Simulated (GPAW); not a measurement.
# Te2Mo (P6_3/mmc): G0W0 with GPAW, start to end

How does a plane-wave GW calculation on Te2Mo (P6_3/mmc) run from the first input to the gap?

Method: PBE and many-body steps on it, plane waves, in GPAW 26.7.0.

**What was measured.**

- Gap 0.96 ± 0.02 eV: smallest (indirect) quasiparticle gap from STS band onsets; scanning tunneling spectroscopy; 77 K; bulk crystal (um-thick flakes cleaved in ultrahigh vacuum) (“Surface transport and band gap structure of exfoliated 2H-MoTe2 crystals”, 2014, arxiv:1407.1219).

- Gap 0.83 ± 0.05 eV: smallest (indirect) gap from electron and hole threshold voltage difference; ionic-liquid gated field-effect transistor; 270 K; film (exfoliated flakes 20-40 nm thick on SiO2/Si) (“Surface transport and band gap structure of exfoliated 2H-MoTe2 crystals”, 2014, arxiv:1407.1219).

- Gap 1.06 eV: direct gap at K (A transition); photoreflectance; 295 K; bulk crystal (commercial Bridgman-grown bulk crystal) (“Photoacoustic and modulated reflectance studies of indirect and direct band gap in van der Waals crystals”, 2017, pmc:5684221).

- Gap 1.03 eV: direct optical gap (A exciton hot luminescence) from PL; photoluminescence; 300 K; bulk crystal (thick exfoliated flake, about 50 layers or more) (“Direct versus indirect band gap emission and exciton-exciton annihilation in atomically thin molybdenum ditelluride (MoTe2)”, 2016, arxiv:1602.03071).

- Gap 0.94 eV: indirect optical gap from PL (phonon-assisted emission peak); photoluminescence; 300 K; bulk crystal (thick exfoliated flake, about 50 layers or more) (“Direct versus indirect band gap emission and exciton-exciton annihilation in atomically thin molybdenum ditelluride (MoTe2)”, 2016, arxiv:1602.03071).

This is a selection; 1 further report is not listed.

**1. The structure**

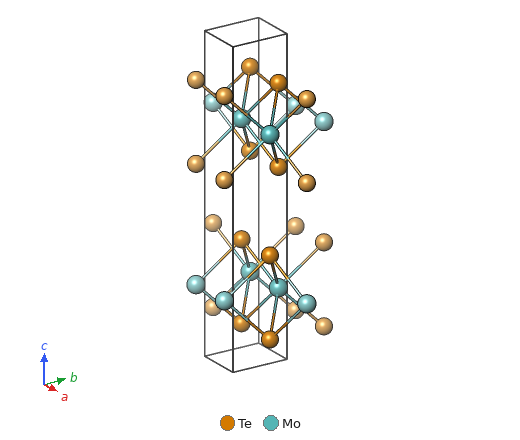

The cell as given, slightly off an axis (tellurium orange, molybdenum teal). 2×1×1 cells are drawn. Some periodic images of atoms are drawn too.

As a file:

```cif
data_structure
_symmetry_space_group_name_H-M 'P 1'
_symmetry_Int_Tables_number 1
_cell_length_a 3.5182
_cell_length_b 3.5182
_cell_length_c 13.9736
_cell_angle_alpha 90.000
_cell_angle_beta 90.000
_cell_angle_gamma 120.000
_cell_volume 149.79
loop_
_atom_site_label
_atom_site_type_symbol
_atom_site_fract_x
_atom_site_fract_y
_atom_site_fract_z
_atom_site_occupancy
Te1 Te 0.33333 0.66667 0.62100 1
Te2 Te 0.66667 0.33333 0.12100 1
Te3 Te 0.33333 0.66667 0.87900 1
Te4 Te 0.66667 0.33333 0.37900 1
Mo5 Mo 0.33333 0.66667 0.25000 1
Mo6 Mo 0.66667 0.33333 0.75000 1
```

The cell and positions come from the Crystallography Open Database and are kept as given unless a step says otherwise. Spin-orbit coupling is left out unless a step names it.

**2. Ground state**

This step: GPAW 26.7.0; DFT, PBE, plane waves, PAW.

The ground-state density comes first.

The input, run.py:

```python
import json
import numpy as np
from gpaw.mpi import world
from ase import Atoms
from gpaw import GPAW, PW, FermiDirac

atoms = Atoms(['Te', 'Te', 'Te', 'Te', 'Mo', 'Mo'],
    cell=[[3.5182000000, 0.0000000000, 0.0000000000],
      [-1.7591000000, 3.0468505756, 0.0000000000],
      [0.0000000000, 0.0000000000, 13.9736000000]],
    scaled_positions=[[0.3333333333, 0.6666666667, 0.6210000000],
      [0.6666666667, 0.3333333333, 0.1210000000],
      [0.3333333333, 0.6666666667, 0.8790000000],
      [0.6666666667, 0.3333333333, 0.3790000000],
      [0.3333333333, 0.6666666667, 0.2500000000],
      [0.6666666667, 0.3333333333, 0.7500000000]],
    pbc=(True, True, True))
calc = GPAW(mode=PW(450),
    xc='PBE',
    kpts={'size': (6, 6, 2), 'gamma': True},
    occupations=FermiDirac(0.001),
    nbands=-9,
    convergence={'density': 1e-6, 'bands': -3},
    maxiter=100,
    txt='gs.txt')
atoms.calc = calc
res = {'energy': atoms.get_potential_energy()}
kpts = calc.get_ibz_k_points()
res['kpts'] = kpts
res['eigenvalues'] = [calc.get_eigenvalues(kpt=k) for k in range(len(kpts))]
res['n_electrons'] = calc.get_number_of_electrons()
calc.write('gs.gpw')

if world.rank == 0:
    with open('result.json', 'w') as f:
        json.dump(res, f, default=lambda x: x.tolist())
```

Command:

```bash
$ mpirun -n 8 gpaw python run.py
```

Numbers of over 12 decimals in the logs are rounded to 6 here.

The program printed:

```text
__  _  _
 | _ |_)|_||  |
 |__||  | ||/\| - 26.7.0

Input parameters:
  mode=PW(ecut=450.000000),
  convergence={'density': 1e-06, 'bands': -3},
  kpts=MonkhorstPack(size=(6, 6, 2), gamma=True),
  maxiter=100,
  nbands=-9,
  occupations=Occupations(name='fermi-dirac', width=0.001, fixmagmom=False),
  xc=XC(name='PBE')
  [... matrices ...]
Diagonalizing LCAO Hamiltonian
Converting LCAO to pw mode

        Te

           Mo

        Te

           Te

        Mo

           Te

Atoms  # Å, Bohr magnetons
|   | symbol |         x |        y |         z |    initial magnetic moments |
| 0 |     Te | -0.000000 | 2.031234 |  8.677606 | ( 0.0000,  0.0000,  0.0000) |
| 1 |     Te |  1.759100 | 1.015617 |  1.690806 | ( 0.0000,  0.0000,  0.0000) |
| 2 |     Te | -0.000000 | 2.031234 | 12.282794 | ( 0.0000,  0.0000,  0.0000) |
| 3 |     Te |  1.759100 | 1.015617 |  5.295994 | ( 0.0000,  0.0000,  0.0000) |
| 4 |     Mo | -0.000000 | 2.031234 |  3.493400 | ( 0.0000,  0.0000,  0.0000) |
| 5 |     Mo |  1.759100 | 1.015617 | 10.480200 | ( 0.0000,  0.0000,  0.0000) |

Unit cell  # Å
| periodic |         x |        y |         z |   lengths |     angles |
|      yes |  3.518200 | 0.000000 |  0.000000 |  3.518200 |  90.000000 |
|      yes | -1.759100 | 3.046851 |  0.000000 |  3.518200 |  90.000000 |
|      yes |  0.000000 | 0.000000 | 13.973600 | 13.973600 | 120.000000 |

Number of symmetries: 12
Symmetry operations  # r_c * U_cc + t_c -> r_c
|    | kind |            matrix            |
|  0 |  σ   |  1, 1, 0,  0,-1, 0,  0, 0, 1 |
|  1 |  S6  |  1, 1, 0, -1, 0, 0,  0, 0,-1 |
|  2 |  E   |  1, 0, 0,  0, 1, 0,  0, 0, 1 |
|  3 |  C2  |  1, 0, 0, -1,-1, 0,  0, 0,-1 |
|  4 |  C2  |  0, 1, 0,  1, 0, 0,  0, 0,-1 |
|  5 |  C3  |  0, 1, 0, -1,-1, 0,  0, 0, 1 |
|  6 |  S6  |  0,-1, 0,  1, 1, 0,  0, 0,-1 |
|  7 |  σ   |  0,-1, 0, -1, 0, 0,  0, 0, 1 |
|  8 |  σ   | -1, 0, 0,  1, 1, 0,  0, 0, 1 |
|  9 |  i   | -1, 0, 0,  0,-1, 0,  0, 0,-1 |
| 10 |  C3  | -1,-1, 0,  1, 0, 0,  0, 0, 1 |
| 11 |  C2  | -1,-1, 0,  0, 1, 0,  0, 0,-1 |

BZ-sampling:
  Number of BZ points: 72
  Number of IBZ points: 14

  Monkhorst-Pack size: [6, 6, 2]
  Monkhorst-Pack shift: [0.083333, 0.083333, 0.25]

K-points  # in reciprocal-cell coordinates
|     |                                coordinates |     weight |
|   0 | (  0.00000000,   0.00000000,   0.00000000) | 0.01388889 |
|   1 | (  0.00000000,   0.00000000,   0.50000000) | 0.01388889 |
|   2 | (  0.16666667,   0.00000000,   0.00000000) | 0.08333333 |
|   3 | (  0.16666667,   0.00000000,   0.50000000) | 0.08333333 |
|   4 | (  0.33333333,  -0.16666667,   0.00000000) | 0.08333333 |
|   5 | (  0.33333333,  -0.16666667,   0.50000000) | 0.08333333 |
|   6 | (  0.33333333,   0.00000000,   0.00000000) | 0.08333333 |
|   7 | (  0.33333333,   0.00000000,   0.50000000) | 0.08333333 |
|   8 | (  0.33333333,   0.33333333,   0.00000000) | 0.02777778 |
|   9 | (  0.33333333,   0.33333333,   0.50000000) | 0.02777778 |
| ... |                                            |            |
|  13 | (  0.50000000,   0.50000000,   0.50000000) | 0.04166667 |

Plane wave coefficients: 3312
Cutoff: 450.000000 eV

Spin-components: 1 (collinear spins)
Bands:           35
Projectors:      32
Spin-degeneracy: 2
Datatype:        complex128

  Storage: CPU
  Wave functions: 24_844_960 bytes (3_105_620 per core)
  Projectors: 18_456_256 bytes (2_307_032 per core)
  [... matrices ...]
Parallelization:
  kpt:    8
  domain: 1
  band:   1

Density:
  Valence electrons: 52.0
  Components: 1
  Grid points: [18 18 70]
  Charge: 0.0  # |e|

Potential:
  Grid points: [18 18 70]

species:
  Te:
    name:    Tellurium
    Z:       52.0
    valence: 6
    core:    46
    charge:  0.0  # [|e|]
    compensation charges:
      type: gauss
      rc: 0.36  # [Å]
      lmax: 2
    cutoffs:
      filter: 2.09  # [Å]
      core: 3.17  # [Å]
    projectors
    | kind |    occ | energy [eV] | rcut [Å] |
    |   5s |  2.000 |     -15.089 |    1.180 |
    |   5p |  4.000 |      -5.955 |    1.196 |
    |    s |        |      12.123 |    1.180 |
    |    p |        |      21.256 |    1.196 |
    |    d |        |       0.000 |    1.238 |

    Using partial waves for Te as LCAO basis

  Mo:
    name:    Molybdenum
    Z:       42.0
    valence: 14
    core:    28
    charge:  0.0  # [|e|]
    compensation charges:
      type: gauss
      rc: 0.38  # [Å]
      lmax: 2
    cutoffs:
      filter: 2.16  # [Å]
      core: 1.42  # [Å]
    projectors
    | kind |    occ | energy [eV] | rcut [Å] |
    |   4s |  2.000 |     -64.307 |    1.238 |
    |   5s |  1.000 |      -4.084 |    1.238 |
    |   4p |  6.000 |     -38.491 |    1.296 |
    |   5p |  0.000 |      -1.044 |    1.296 |
    |   4d |  5.000 |      -3.754 |    1.296 |
    |    d |        |      23.458 |    1.296 |

    Using partial waves for Mo as LCAO basis

Reference energy: -959430.878998  # eV

eigensolver:
  PPCG
  Converge bands: -3
  niter=2

density mixing:
  MSR1-Mixer
  Pratt-step length: 0.05
  Maximum mixing coefficient: 0.75
  Old densities: 10
  SVD Regularization: 0.005
  Good broyden scale: 1.0
  Trust region scale: 1.0
  Backstep threshold: 4.0
  History deletion threshold: 6.0
  Fourier metric: weight=20.0, sigma=0.015

occupation numbers:
  Fermi-Dirac:
    width: 0.0010  # eV

poisson solver:
  ecut: 3600.000000  # eV

xc functional:
  name: PBE with 2 nearest neighbor stencil

Initialization done in: 3.131 s

convergence criteria:
- Maximum integral of absolute [dens]ity change: 1e-06 electrons / valence electron
- Maximum [total energy] change in last 3 cyles: 0.0005 eV / valence electron
- Maximum integral of absolute [eigenst]ate change: 4e-08 eV^2 / valence electron
maximum number of iterations: 100

SCF iterations
|iter     |     time |      energy | eigst |  dens |
|iter:   1|  |  -38.382282 | +0.60 |       |
|iter:   2|  |  -38.021609 | -1.22 | -1.07 |
|iter:   3|  |  -37.170509 | -1.21 | -1.12 |
|iter:   4|  |  -36.969947 | -1.38 | -1.41 |
|iter:   5|  |  -36.965155 | -2.54 | -1.84 |
|iter:   6|  |  -36.982134c| -2.24 | -2.12 |
|iter:   7|  |  -36.963790c| -2.27 | -2.22 |
|iter:   8|  |  -36.963760c| -4.34 | -2.95 |
|iter:   9|  |  -36.963766c| -5.90 | -3.63 |
|iter:  10|  |  -36.963767c| -7.05 | -4.28 |
|iter:  11|  |  -36.963767c| -7.81c| -5.05 |
|iter:  12|  |  -36.963767c| -8.22c| -5.61 |
|iter:  13|  |  -36.963767c| -8.65c| -6.42c|

Converged in 13 steps
SCF loop duration: 7.417 s (0.571 s/step)
Energy contributions relative to reference atoms: (reference = -959430.878998)
  [... matrices ...]
Energy contributions:
  Kinetic:          18.986368
  Coulomb:         -25.596101
  Zero:             -0.164007
  External:          0.000000
  Xc:              -30.190026
  Entropy:          -0.000000
  Spinorbit:         0.000000
  ----------------------------
  Free energy:     -36.963767
  Extrapolated:    -36.963767

dipole moment: (-0.000099, -0.000172, -0.000789)  # |e|*Ang

Fermi level: 8.863
Eigenvalues  # (at kpt = [0.000, 0.000, 0.000])
| band index |      eig [eV] | occ [0-2] |
|          0 |       -52.716 |     2.000 |
|        ... |               |           |
|         18 |         6.327 |     2.000 |
|         19 |         7.086 |     2.000 |
|         20 |         7.092 |     2.000 |
|         21 |         7.092 |     2.000 |
|         22 |         7.127 |     2.000 |
|         23 |         7.127 |     2.000 |
|         24 |         7.814 |     2.000 |
|         25 |         8.138 |     2.000 |
|         26 |        11.035 |     0.000 |
[...]
|         30 |        11.260 |     0.000 |
|         31 |        11.260 |     0.000 |
|         32 |        11.514 |     0.000 |
|         33 |        11.514 |     0.000 |
|         34 |        13.861 |     0.000 |

Gap: 0.819 eV
Transition (v -> c):
  (s=0, k=0, n=25, [0.00, 0.00, 0.00]) -> (s=0, k=4, n=26, [0.33, -0.17, 0.00])
Direct/indirect transitions are different
Direct gap: 1.027 eV
Transition at: (s=0, k=8, n=25, [0.33, 0.33, 0.00])
# Writing to gs.gpw (mode='')
  [... matrices ...]
```

Elapsed: 14 s, on 8 MPI ranks of AMD EPYC 7R43, shared host; peak memory 1.6 GiB; 1.8 min of CPU time.

This step gave:

```yaml
total_energy: -36.96 eV
gap: 0.8190 eV
k_of_the_valence_top: 0, 0, 0
k_of_the_conduction_bottom: 0.3333, -0.1667, 0
least_direct_gap: 1.027 eV
```

The gap is indirect, with the least direct gap 0.21 eV higher.

**3. Bands along the symmetry lines**

The cheap functional maps the bands first; the places of the edges decide which points the dearer methods must see.

The input, run.py:

```python
import json
import numpy as np
from gpaw.mpi import world
from gpaw import GPAW

path = [[0.000000, 0.000000, 0.000000],
    [0.062500, 0.000000, 0.000000],
    [0.125000, 0.000000, 0.000000],
    [0.187500, 0.000000, 0.000000],
    [0.250000, 0.000000, 0.000000],
    [0.312500, 0.000000, 0.000000],
    [0.375000, 0.000000, 0.000000],
    [0.437500, 0.000000, 0.000000],
    [0.500000, 0.000000, 0.000000],
    [0.479167, 0.041667, 0.000000],
    [0.458333, 0.083333, 0.000000],
    [0.437500, 0.125000, 0.000000],
    [0.416667, 0.166667, 0.000000],
    [0.395833, 0.208333, 0.000000],
    [0.375000, 0.250000, 0.000000],
    [0.354167, 0.291667, 0.000000],
    [0.333333, 0.333333, 0.000000],
    [0.291667, 0.291667, 0.000000],
    [0.250000, 0.250000, 0.000000],
    [0.208333, 0.208333, 0.000000],
    [0.166667, 0.166667, 0.000000],
    [0.125000, 0.125000, 0.000000],
    [0.083333, 0.083333, 0.000000],
    [0.041667, 0.041667, 0.000000],
    [0.000000, 0.000000, 0.000000],
    [0.000000, 0.000000, 0.062500],
    [0.000000, 0.000000, 0.125000],
    [0.000000, 0.000000, 0.187500],
    [0.000000, 0.000000, 0.250000],
    [0.000000, 0.000000, 0.312500],
    [0.000000, 0.000000, 0.375000],
    [0.000000, 0.000000, 0.437500],
    [0.000000, 0.000000, 0.500000],
    [0.062500, 0.000000, 0.500000],
    [0.125000, 0.000000, 0.500000],
    [0.187500, 0.000000, 0.500000],
    [0.250000, 0.000000, 0.500000],
    [0.312500, 0.000000, 0.500000],
    [0.375000, 0.000000, 0.500000],
    [0.437500, 0.000000, 0.500000],
    [0.500000, 0.000000, 0.500000],
    [0.479167, 0.041667, 0.500000],
    [0.458333, 0.083333, 0.500000],
    [0.437500, 0.125000, 0.500000],
    [0.416667, 0.166667, 0.500000],
    [0.395833, 0.208333, 0.500000],
    [0.375000, 0.250000, 0.500000],
    [0.354167, 0.291667, 0.500000],
    [0.333333, 0.333333, 0.500000],
    [0.291667, 0.291667, 0.500000],
    [0.250000, 0.250000, 0.500000],
    [0.208333, 0.208333, 0.500000],
    [0.166667, 0.166667, 0.500000],
    [0.125000, 0.125000, 0.500000],
    [0.083333, 0.083333, 0.500000],
    [0.041667, 0.041667, 0.500000],
    [0.000000, 0.000000, 0.500000],
    [0.500000, 0.000000, 0.500000],
    [0.500000, 0.000000, 0.437500],
    [0.500000, 0.000000, 0.375000],
    [0.500000, 0.000000, 0.312500],
    [0.500000, 0.000000, 0.250000],
    [0.500000, 0.000000, 0.187500],
    [0.500000, 0.000000, 0.125000],
    [0.500000, 0.000000, 0.062500],
    [0.500000, 0.000000, 0.000000],
    [0.333333, 0.333333, 0.500000],
    [0.333333, 0.333333, 0.437500],
    [0.333333, 0.333333, 0.375000],
    [0.333333, 0.333333, 0.312500],
    [0.333333, 0.333333, 0.250000],
    [0.333333, 0.333333, 0.187500],
    [0.333333, 0.333333, 0.125000],
    [0.333333, 0.333333, 0.062500],
    [0.333333, 0.333333, 0.000000]]
calc = GPAW('gs.gpw').fixed_density(kpts=path,
    symmetry='off',
    nbands=36,
    convergence={'bands': 32},
    txt='bands.txt')
res = {}
kpts = calc.get_ibz_k_points()
res['kpts'] = kpts
res['eigenvalues'] = [calc.get_eigenvalues(kpt=k) for k in range(len(kpts))]
res['n_electrons'] = calc.get_number_of_electrons()

if world.rank == 0:
    with open('result.json', 'w') as f:
        json.dump(res, f, default=lambda x: x.tolist())
```

Command:

```bash
$ mpirun -n 8 gpaw python run.py
```

The program printed:

```text
Diagonalizing LCAO Hamiltonian
Converting LCAO to pw mode
convergence criteria:
- Maximum integral of absolute [eigenst]ate change: 4e-08 eV^2 / valence electron
maximum number of iterations: 100

SCF iterations
|iter     |     time |      energy | eigst |  dens |
|iter:   1|  |             | +0.40 |       |
|iter:   2|  |             | -1.08 |       |
|iter:   3|  |             | -2.19 |       |
[...]
|iter:   8|  |             | -5.96 |       |
|iter:   9|  |             | -6.69 |       |
|iter:  10|  |             | -7.43c|       |
SCF steps: 10
  __  _  _
 | _ |_)|_||  |
 |__||  | ||/\| - 26.7.0

Input parameters:
  mode=PW(ecut=450.000000),
  convergence={'bands': 32},
  gpts=array([18, 18, 70]),
  kpts=KPoints(kpts=array([[0.      , 0.      , 0.      ],
         [0.0625  , 0.      , 0.      ],
         [0.125   , 0.      , 0.      ],
         [0.1875  , 0.      , 0.      ],
[...]
[0.479167, 0.041667, 0.      ],
         [0.458333, 0.083333, 0.      ],
[...]
[0.416667, 0.166667, 0.      ],
[...]
[0.5     , 0.      , 0.0625  ],
         [0.5     , 0.      , 0.      ],
[...]
[0.333333, 0.333333, 0.125   ],
         [0.333333, 0.333333, 0.0625  ],
         [0.333333, 0.333333, 0.      ]])),
  maxiter=100,
  nbands=36,
  occupations=Occupations(name='fermi-dirac', width=0.001, fixmagmom=False),
  parallel={},
  symmetry=Symmetry(point_group=False, time_reversal=False),
  xc=XC(name='PBE')
```

It took 28 s on 8 MPI ranks; peak memory 1.8 GiB.

Numbers from this step:

```yaml
gap: 0.7177 eV
k_of_the_valence_top: 0, 0, 0
k_of_the_conduction_bottom: 0.2083, 0.2083, 0
least_direct_gap: 1.027 eV
```

The gap is 0.718 eV, −0.101 eV from the run before at this level.

Electronic bands along the path, in eV, zero at the top of the highest filled band:

| point | band 23 | band 24 | band 25 | band 26 | band 27 | band 28 | band 29 | band 30 |
| --- | --- | --- | --- | --- | --- | --- | --- | --- |
| Γ | -1.01 | -1.01 | -0.32 | 0.00 | 2.90 | 2.90 | 3.03 | 3.03 |
| M | -1.01 | -0.96 | -0.61 | -0.33 | 1.25 | 1.31 | 1.44 | 1.77 |
| K | -1.82 | -1.82 | -0.31 | -0.07 | 0.95 | 0.95 | 1.16 | 2.16 |
| Γ | -1.01 | -1.01 | -0.32 | 0.00 | 2.90 | 2.90 | 3.03 | 3.03 |
| A | -1.03 | -1.03 | -0.08 | -0.08 | 2.93 | 2.93 | 2.93 | 2.93 |
| L | -0.97 | -0.97 | -0.47 | -0.47 | 1.27 | 1.27 | 1.62 | 1.62 |
| H | -1.97 | -1.97 | -0.21 | -0.21 | 0.96 | 0.96 | 1.62 | 1.62 |
| A | -1.03 | -1.03 | -0.08 | -0.08 | 2.93 | 2.93 | 2.93 | 2.93 |
| jump to L | -0.97 | -0.97 | -0.47 | -0.47 | 1.27 | 1.27 | 1.62 | 1.62 |
| M | -1.01 | -0.96 | -0.61 | -0.33 | 1.25 | 1.31 | 1.44 | 1.77 |
| jump to H | -1.97 | -1.97 | -0.21 | -0.21 | 0.96 | 0.96 | 1.62 | 1.62 |
| K | -1.82 | -1.82 | -0.31 | -0.07 | 0.95 | 0.95 | 1.16 | 2.16 |

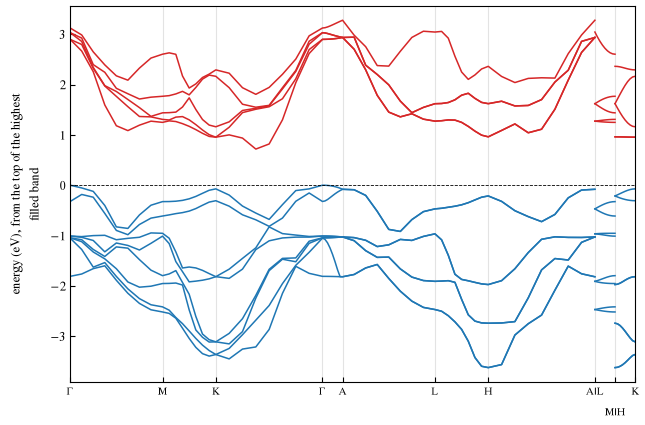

Electronic bands along the path; lines of filled and empty bands in two colours.

**4. Empty states on the mesh, 3×3×2 mesh, 209 bands**

The sums over transitions need many empty states on a uniform mesh; this step solves for them.

The input, run.py:

```python
import json
import numpy as np
from gpaw.mpi import world
from gpaw import GPAW

calc = GPAW('gs.gpw').fixed_density(kpts={'size': (3, 3, 2), 'gamma': True},
    nbands=243,
    convergence={'bands': 209},
    update_fermi_level=True,
    txt='nscf.txt')
calc.write('full.gpw', mode='all')
res = {}
kpts = calc.get_ibz_k_points()
res['kpts'] = kpts
res['eigenvalues'] = [calc.get_eigenvalues(kpt=k) for k in range(len(kpts))]
res['n_electrons'] = calc.get_number_of_electrons()

if world.rank == 0:
    with open('result.json', 'w') as f:
        json.dump(res, f, default=lambda x: x.tolist())
```

Command:

```bash
$ mpirun -n 8 gpaw python run.py
```

The program printed:

```text
Diagonalizing LCAO Hamiltonian
Converting LCAO to pw mode
convergence criteria:
- Maximum integral of absolute [eigenst]ate change: 4e-08 eV^2 / valence electron
maximum number of iterations: 100

SCF iterations
|iter     |     time |      energy | eigst |  dens |
|iter:   1|  |             | +4.03 |       |
|iter:   2|  |             | +2.87 |       |
|iter:   3|  |             | +1.77 |       |
[...]
|iter:  15|  |             | -7.03 |       |
|iter:  16|  |             | -7.19 |       |
|iter:  17|  |             | -7.64c|       |
SCF steps: 17
  __  _  _
 | _ |_)|_||  |
 |__||  | ||/\| - 26.7.0

Input parameters:
  mode=PW(ecut=450.000000),
  convergence={'bands': 209},
  gpts=array([18, 18, 70]),
  kpts=MonkhorstPack(size=(3, 3, 2), gamma=True),
  maxiter=100,
  nbands=243,
  occupations=Occupations(name='fermi-dirac', width=0.001, fixmagmom=False),
  parallel={},
  xc=XC(name='PBE')
# Writing to full.gpw (mode='all')
  [... matrices ...]

timing:  # [seconds]
  Total: 0.198  # ━━━━━━━━━━━━━━━━━━━━━━━━━━━━━━━━━━━━━━━━━━━━━━━━━━━━━━━━━━━
```

The job ended after 42 s (8 MPI ranks; peak memory 1.5 GiB).

This step gave:

| Property | Result |
| --- | --- |
| gap | 0.9538 eV |
| k of the valence top | 0, 0, 0 |
| k of the conduction bottom | 0.3333, 0.3333, 0 |
| least direct gap | 1.027 eV |
| k points computed | 6 |
| lowest point of the top converged band, above the valence top | 55.1696 eV |

On this mesh the gap is 0.954 eV. The earlier step found 0.819 eV, so this mesh misses an edge.

(Part 1 of 2 ends here.)

[Paths, hosts, dates, memory and timing lines, banners, echoed tables and standing remarks are left out of the program output.]

[Logs are printed without paths, hosts, clocks, repeated set-up lines and the standing remarks that a program may print on its own settings, such as how far it seeks lower states.]

[Runs of the session that timed out or met a known fault of the program may be left out.]

[Hosts, paths, dates, database ids (printed as entryN), source tags and the programs' standing remarks are cut or masked in the printed files.]
